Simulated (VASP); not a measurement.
## How strain moves the gap of CdCu2SnS4

How do the gap and the pressure of CdCu2SnS4 answer to a change of volume or shape? All runs use LDA. Left out of this account: 1 further run (fields: a reference on another mesh). The start is a computed cell from the Materials Project.

Method: LDA, no spin polarisation; plane waves and PAW (Cd, Cu, Sn_d, S), in VASP 6.6.1.

### Step 1. Starting point

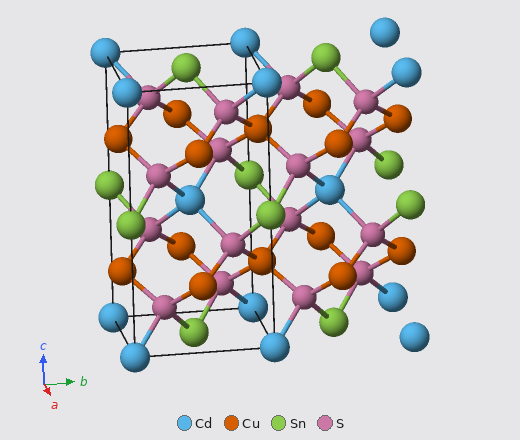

The cell as given, slightly off an axis (cadmium blue, copper orange, tin green, sulfur pink). 1×2×1 cells are drawn. This picture shows the conventional cell, with its axes. Bonds to atoms that aren't drawn are left out. Some periodic images of atoms are drawn too.

Structure file:

```xyz
8
Lattice="-2.8092 2.8092 5.4934 2.8092 -2.8092 5.4934 2.8092 2.8092 -5.4934" Properties=species:S:1:pos:R:3 pbc="T T T"
Cd    0.0000    0.0000    0.0000
Cu    0.0000    2.8092    2.7467
Cu    2.8092    0.0000    2.7467
Sn    0.0000    0.0000    5.4934
S     1.3574   -1.3574    7.0338
S    -1.3574    1.3574    7.0338
S     1.3574    1.3574    3.9529
S     1.4517    1.4517   -1.5405
```

### Step 2. Bands, cell as listed

Levels along the symmetry lines show where the bands peak and cross; KPOINTS_OPT computes them in the converged potential. LDA, the lowest rung, knows the local density alone.

Input file INCAR:

```
SYSTEM = CdCu2SnS4
PREC = Accurate
ENCUT = 400
EDIFF = 1E-06
NELM = 100
ISMEAR = -1
SIGMA = 0.05
LREAL = .FALSE.
ALGO = Normal
GGA = CA
NBANDS = 56
LASPH = .TRUE.
LORBIT = 11
LWAVE = .FALSE.
LCHARG = .FALSE.
KPAR = 8
```

Input file POSCAR:

```
CdCu2SnS4
1.0
   -2.8091540000      2.8091540000      5.4933660000
    2.8091540000     -2.8091540000      5.4933660000
    2.8091540000      2.8091540000     -5.4933660000
Cd Cu Sn S
1 2 1 4
Direct
    0.0000000000      0.0000000000      0.0000000000
    0.7500000000      0.2500000000      0.5000000000
    0.2500000000      0.7500000000      0.5000000000
    0.5000000000      0.5000000000      0.0000000000
    0.3986060000      0.8818200000      0.0000000000
    0.8818200000      0.3986060000      0.0000000000
    0.6013940000      0.6013940000      0.4832140000
    0.1181800000      0.1181800000      0.5167860000
```

Input file KPOINTS:

```
Automatic mesh
0
Gamma
8 8 8
0 0 0
```

Input file KPOINTS_OPT:

```
Line mode
12
Line-mode
Reciprocal
  0.00000000   0.00000000   0.00000000 GAMMA
  0.00000000   0.00000000   0.50000000 X

  0.00000000   0.00000000   0.50000000 X
 -0.13075070   0.13075070   0.50000000 Y

 -0.13075070   0.13075070   0.50000000 Y
 -0.31537535   0.31537535   0.31537535 S

 -0.31537535   0.31537535   0.31537535 S
  0.00000000   0.00000000   0.00000000 GAMMA

  0.00000000   0.00000000   0.00000000 GAMMA
  0.50000000   0.50000000  -0.50000000 Z

  0.50000000   0.50000000  -0.50000000 Z
  0.31537535   0.68462465  -0.31537535 S1

  0.31537535   0.68462465  -0.31537535 S1
  0.00000000   0.50000000   0.00000000 N

  0.00000000   0.50000000   0.00000000 N
  0.25000000   0.25000000   0.25000000 P

  0.25000000   0.25000000   0.25000000 P
  0.50000000   0.50000000  -0.13075070 Y1

  0.50000000   0.50000000  -0.13075070 Y1
  0.50000000   0.50000000  -0.50000000 Z

  0.00000000   0.00000000   0.50000000 X
  0.25000000   0.25000000   0.25000000 P
```

Potentials, in the order of the species: Cd, Cu, Sn_d and S (LDA family, release 64).

The run is started by

```sh
> mpirun -np 8 vasp_std
```

Output:

```text
[banner, memory and clock lines left out]
running    8 mpi-ranks, on    1 nodes
 distrk:  each k-point on    1 cores,    8 groups
 distr:  one band on    1 cores,    1 groups

 POSCAR found type information on POSCAR CdCuSnS
 POSCAR found :  4 types and       8 ions
|                                                                             |
|           W    W    AA    RRRRR   N    N  II  N    N   GGGG   !!!           |
|           W    W   A  A   R    R  NN   N  II  NN   N  G    G  !!!           |
|           W    W  A    A  R    R  N N  N  II  N N  N  G       !!!           |
|           W WW W  AAAAAA  RRRRR   N  N N  II  N  N N  G  GGG   !            |
|           WW  WW  A    A  R   R   N   NN  II  N   NN  G    G                |
|           W    W  A    A  R    R  N    N  II  N    N   GGGG   !!!           |
|                                                                             |
|     For optimal performance we recommend to set                             |
|       NCORE = 2 up to number-of-cores-per-socket                            |
|     NCORE specifies how many cores store one orbital (NPAR=cpu/NCORE).      |
|     This setting can greatly improve the performance of VASP for DFT.       |
|     The default, NCORE=1 might be grossly inefficient on modern             |
|     multi-core architectures or massively parallel machines. Do your        |
|     Unfortunately you need to use the default for GW and RPA                |
|     calculations (for HF NCORE is supported but not extensively tested      |
|     yet).                                                                   |
|                                                                             |

 LDA part: xc-table for (Slater(with rela. corr.)+CA(PZ))
 , standard interpolation
 POSCAR, INCAR and KPOINTS ok, starting setup
 FFT: planning ... GRIDC
 FFT: planning ... GRID_SOFT
 FFT: planning ... GRID
 WAVECAR not read
 entering main loop
       N       E                     dE             d eps       ncg     rms          rms(c)
DAV:   1     0.677925979367E+03    0.67793E+03   -0.25971E+04  7104   0.129E+03
DAV:   2     0.702462719692E+02   -0.60768E+03   -0.56655E+03  6768   0.395E+02
DAV:   3    -0.330015475358E+02   -0.10325E+03   -0.98891E+02  7872   0.151E+02
DAV:   4    -0.397218149501E+02   -0.67203E+01   -0.66566E+01  8440   0.415E+01
DAV:   5    -0.400536500672E+02   -0.33184E+00   -0.33164E+00  9880   0.959E+00    0.174E+01
DAV:   6    -0.398106327873E+02    0.24302E+00   -0.27964E+01  9512   0.768E+01    0.125E+01
DAV:   7    -0.374257707994E+02    0.23849E+01   -0.91155E+00  9064   0.670E+01    0.785E+00
DAV:   8    -0.375092677025E+02   -0.83497E-01   -0.18316E+00 10552   0.144E+01    0.353E+00
DAV:   9    -0.374367930054E+02    0.72475E-01   -0.86059E-01  9376   0.150E+01    0.107E+00
DAV:  10    -0.374145642524E+02    0.22229E-01   -0.91284E-02  9240   0.594E+00    0.176E-01
DAV:  11    -0.374157812734E+02   -0.12170E-02   -0.13050E-02  7904   0.425E-01    0.160E-01
DAV:  12    -0.374158029017E+02   -0.21628E-04   -0.65037E-04 10232   0.136E-01    0.889E-02
DAV:  13    -0.374158272076E+02   -0.24306E-04   -0.83209E-05 10392   0.118E-01    0.507E-02
DAV:  14    -0.374158010223E+02    0.26185E-04   -0.87246E-05  9104   0.173E-01    0.243E-02
DAV:  15    -0.374158019707E+02   -0.94843E-06   -0.17704E-05  7560   0.147E-02    0.549E-03
DAV:  16    -0.374158018895E+02    0.81196E-07   -0.52595E-07  4720   0.111E-02
   1 F= -.37415802E+02 E0= -.37415308E+02  d E =-.988688E-03
 Start KPOINTS_OPT (optional k-point list driver)
k-point batch [1-59\132]
       N       E                     dE             ncg
DAV:   1     0.277810278380E+05   -0.33454E+05     7104
DAV:   2    -0.774189088782E+04   -0.35523E+05     6760
DAV:   3    -0.139507945608E+05   -0.62089E+04     7904
DAV:   4    -0.143580400385E+05   -0.40725E+03     8176
DAV:   5    -0.143769652849E+05   -0.18925E+02     9536
DAV:   6    -0.143775869893E+05   -0.62170E+00     9352
DAV:   7    -0.143776001288E+05   -0.13140E-01     9864
DAV:   8    -0.143776004804E+05   -0.35165E-03     9368
DAV:   9    -0.143776004876E+05   -0.71965E-05     6568
DAV:  10    -0.143776004887E+05   -0.10457E-05     5328
DAV:  11    -0.143776004892E+05   -0.50110E-06     4784
[...]
k-point batch [119-132\132]
       N       E                     dE             ncg
DAV:   1     0.713769347041E+05   -0.14960E+05     1696
DAV:   2     0.629150871464E+05   -0.84618E+04     1616
DAV:   3     0.614324849438E+05   -0.14826E+04     1856
DAV:   4     0.613355624881E+05   -0.96922E+02     1928
DAV:   5     0.613309366365E+05   -0.46259E+01     2368
DAV:   6     0.613308300121E+05   -0.10662E+00     2168
DAV:   7     0.613308269011E+05   -0.31110E-02     2464
DAV:   8     0.613308268425E+05   -0.58572E-04     2160
DAV:   9     0.613308268410E+05   -0.15809E-05     1536
DAV:  10     0.613308268407E+05   -0.26336E-06     1256
```

Wall time 2.6 min (8 MPI ranks of AMD EPYC 9R45, shared host); peak memory 5.4 GiB; 18 min of CPU time.

The logs omit lines about the potential files and the build; timing stands in the text.

OUTCAR, selected parts (step 2):

```text
ion  position               nearest neighbor table
   1  0.000  0.000  0.000-   8 2.57   5 2.57   6 2.57   7 2.57
   2  0.750  0.250  0.500-   6 2.32   7 2.32   8 2.32   5 2.32
   3  0.250  0.750  0.500-   5 2.32   7 2.32   8 2.32   6 2.32
   4  0.500  0.500  0.000-   8 2.46   6 2.46   7 2.46   5 2.46
   5  0.399  0.882  0.000-   3 2.32   2 2.32   4 2.46   1 2.57
   6  0.882  0.399  0.000-   2 2.32   3 2.32   4 2.46   1 2.57
   7  0.601  0.601  0.483-   2 2.32   3 2.32   4 2.46   1 2.57
   8  0.118  0.118  0.517-   2 2.32   3 2.32   4 2.46   1 2.57

  LATTYP: Found a body centered tetragonal cell.
 ALAT       =     5.6183080000
 C/A-ratio  =     1.9555232643

 Subroutine GETGRP returns: Found  8 space group operations
 (whereof  8 operations were pure point group operations)

The static configuration has the point symmetry D_2d.

 Found     59 irreducible k-points:

   k-points           NKPTS =     59   k-points in BZ     NKDIM =     59   number of bands    NBANDS=     56

   dimension x,y,z NGX =    48 NGY =   48 NGZ =   48
   dimension x,y,z NGXF=    96 NGYF=   96 NGZF=   96

   ENCUT  =  400.0 eV  29.40 Ry    5.42 a.u.  11.06 11.06 11.06*2*pi/ulx,y,z

   NELECT =      72.0000    total number of electrons

 k-points in reciprocal lattice and weights: Automatic mesh
   0.00000000  0.00000000  0.00000000       0.002
   0.12500000  0.00000000 -0.00000000       0.016
   0.25000000  0.00000000 -0.00000000       0.016
   0.37500000  0.00000000 -0.00000000       0.016
   0.50000000  0.00000000 -0.00000000       0.008
   0.12500000  0.12500000 -0.00000000       0.016
   0.25000000  0.12500000 -0.00000000       0.031
   0.37500000  0.12500000 -0.00000000       0.031
   0.50000000  0.12500000 -0.00000000       0.031
[...]
-0.37500000 -0.37500000  0.37500000       0.004
   0.50000000  0.50000000  0.50000000       0.002

 average (electrostatic) potential at core
       1 -38.1928       2 -66.9858       3 -66.9858       4-103.2263       5 -88.1902
       6 -88.1902       7 -88.1902       8 -88.1902

 E-fermi :   4.2175

 k-point     1 :       0.0000    0.0000    0.0000
  band No.  band energies     occupation
    ...
     33       2.5901      2.00000
     34       3.9594      1.98861
     35       4.0882      1.85993
     36       4.0882      1.85993
     37       4.1009      1.82305
     38       6.1400      0.00000
     39       7.0546      0.00000
     40       7.4885      0.00000
     41       7.6598      0.00000
     42       7.6598      0.00000
    ...

 k-point     2 :       0.1250    0.0000   -0.0000
  band No.  band energies     occupation
    ...
     32       2.5883      2.00000
     33       2.6883      2.00000
     34       3.5044      2.00000
     35       3.9584      1.98884
     36       4.0463      1.93688
     37       4.5990      0.00097
     38       6.3377      0.00000
     39       6.9021      0.00000
     40       7.5655      0.00000
     41       7.6386      0.00000
    ...

 k-point     3 :       0.2500    0.0000   -0.0000
  band No.  band energies     occupation
    ...
     32       2.6858      2.00000
     33       2.9144      2.00000
     34       3.1308      2.00000
     35       3.6390      1.99998
     36       3.8828      1.99753
     37       5.1112      0.00000
     38       6.6068      0.00000
     39       6.8952      0.00000
     40       7.3875      0.00000
     41       7.6389      0.00000
    ...

  Total       -5.8668816     -5.8668816     -5.5596779      0.0000000      0.0000000      0.0000000
  in kB      -54.2086115    -54.2086115    -51.3701210      0.0000000      0.0000000      0.0000000
  external PRESSURE =     -53.2624480 kB  Pullay stress =       0.0000000 kB

  energy-cutoff  :      400.00
  volume of cell :      173.40
      direct lattice vectors                 reciprocal lattice vectors
    -2.809154000  2.809154000  5.493366000     0.000000000  0.177989530  0.091018876
     2.809154000 -2.809154000  5.493366000     0.177989530  0.000000000  0.091018876
     2.809154000  2.809154000 -5.493366000     0.177989530  0.177989530  0.000000000

 POSITION                                       TOTAL-FORCE (eV/Angst)
 -----------------------------------------------------------------------------------
      0.00000      0.00000      0.00000         0.000000     -0.000000      0.000000
     -0.00000      2.80915      2.74668         0.000000     -0.000000      0.000000
      2.80915     -0.00000      2.74668        -0.000000     -0.000000      0.000000
      0.00000      0.00000      5.49337        -0.000000     -0.000000      0.000000
      1.35742     -1.35742      7.03385         0.076506     -0.076506      0.100056
     -1.35742      1.35742      7.03385        -0.076506      0.076506      0.100056
      1.35742      1.35742      3.95288         0.076506      0.076506     -0.100056
      1.45173      1.45173     -1.54048        -0.076506     -0.076506     -0.100056
 -----------------------------------------------------------------------------------
    total drift:                                0.000002      0.000002      0.000001

  FREE ENERGIE OF THE ION-ELECTRON SYSTEM (eV)
  ---------------------------------------------------
  free  energy   TOTEN  =       -37.4158018895 eV

  energy  without entropy=      -37.4148132020  energy(sigma->0) =      -37.41530755

 total charge
# of ion       s       p       d       tot
------------------------------------------
    1        0.446   0.307   9.544  10.297
    2        0.370   0.356   9.262   9.988
    3        0.370   0.356   9.262   9.988
    4        1.129   1.078  10.086  12.293
    5        1.334   2.336   0.000   3.670
    6        1.334   2.336   0.000   3.670
    7        1.334   2.336   0.000   3.670
    8        1.334   2.336   0.000   3.670
--------------------------------------------------
tot          7.649  11.440  38.154  57.244

[... 3 further parts left out ...]
```

This run has no spin polarisation, although Cu can carry a moment. Spin-orbit coupling is off here; with elements this heavy it splits and shifts levels by tenths of an eV or more. At this level the cell is under a tension of 5.3 GPa, so at these settings it is away from equilibrium.

This step gave:

| Quantity | Value |
| --- | --- |
| SCF cycles | 16 |
| electrons | 72 |
| bands | 56 |
| irreducible k-points | 59 |
| symmetry operations | 8 |
| free energy (TOTEN) | -37.42 eV |
| energy at zero smearing | -37.42 eV |
| Fermi energy | 4.218 eV |
| pressure | -5.326 GPa |
| metallic | yes |

The electronic bands at the labelled points (eV, zero at the Fermi level; # counts the bands kept):

```csv
point,#24,#25,#26,#27,#28,#29,#30,#31
Γ,-1.63,-0.26,-0.13,-0.13,-0.12,1.92,2.84,3.27
X,-1.25,-0.64,-0.55,-0.45,0.45,2.26,2.30,3.80
Y,-1.31,-0.91,-0.66,-0.57,0.76,2.45,2.53,3.49
S,-1.34,-1.29,-0.89,-0.65,1.34,2.17,2.88,2.95
Γ,-1.63,-0.26,-0.13,-0.13,-0.12,1.92,2.84,3.27
Z,-1.35,-1.34,-0.69,-0.69,1.33,1.88,1.88,2.25
S1,-1.34,-1.29,-0.89,-0.65,1.34,2.17,2.88,2.95
N,-1.33,-1.15,-0.87,-0.82,1.30,2.60,3.14,3.36
P,-0.92,-0.92,-0.63,-0.56,0.78,1.90,3.06,3.06
Y1,-1.31,-0.91,-0.66,-0.57,0.76,2.45,2.53,3.49
Z,-1.35,-1.34,-0.69,-0.69,1.33,1.88,1.88,2.25
jump to X,-1.25,-0.64,-0.55,-0.45,0.45,2.26,2.30,3.80
P,-0.92,-0.92,-0.63,-0.56,0.78,1.90,3.06,3.06
```

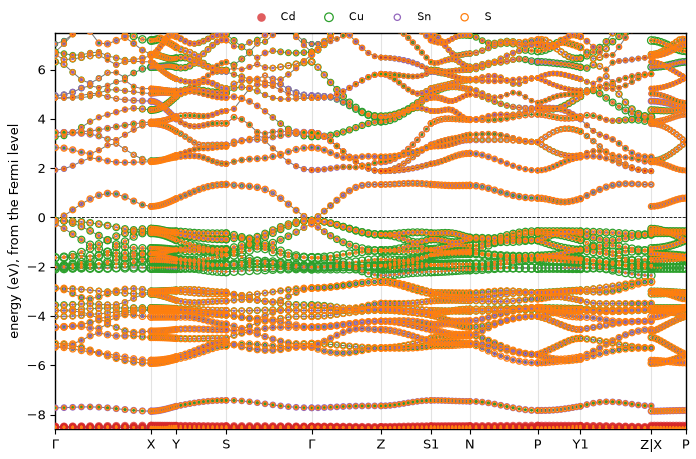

Electronic bands along the path; dots are coloured as in the legend, and their area grows with the weight.

Force by atom:

```
atom  x (eV/Å)  y (eV/Å)  z (eV/Å)   size
 Cd1     0.000     0.000     0.000  0.000
 Cu2     0.000     0.000     0.000  0.000
 Cu3     0.000     0.000     0.000  0.000
 Sn4     0.000     0.000     0.000  0.000
  S5     0.077    -0.077     0.100  0.147
  S6    -0.077     0.077     0.100  0.147
  S7     0.077     0.077    -0.100  0.147
  S8    -0.077    -0.077    -0.100  0.147
```

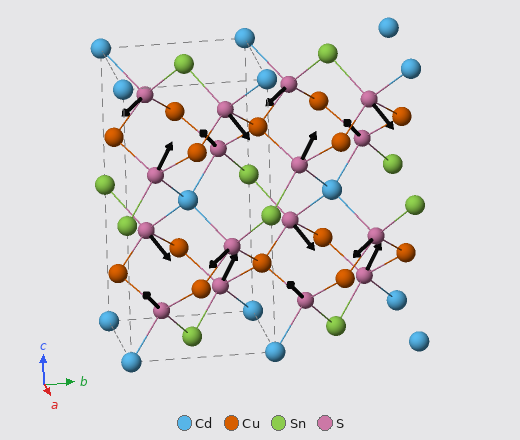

Force as arrows, the longest 0.147 eV/Å. Bonds to atoms that aren't drawn are left out. 1×2×1 conventional cells are drawn. Some periodic images of atoms are drawn too.

At the points sampled the bands stay 0.01 eV apart, which the smearing bridges, so the run fills both edges in part.

(Part 1 of 4 ends here.)

[Lines on the potential files, build, host, timing and source positions are cut from VASP's logs without a mark.]

[Logs are printed without paths, hosts, clocks, repeated set-up lines and the standing remarks that a program may print on its own settings, such as how far it seeks lower states.]

[Hosts, paths, dates, database ids (printed as entryN), source tags and the programs' standing remarks are cut or masked in the printed files.]

[A measured line is paired with the nearest computed mode of its activity, which favours agreement.]

[In band tables of VASP the shares of atoms and orbitals are scaled to a sum of 1 inside the atoms' spheres.]
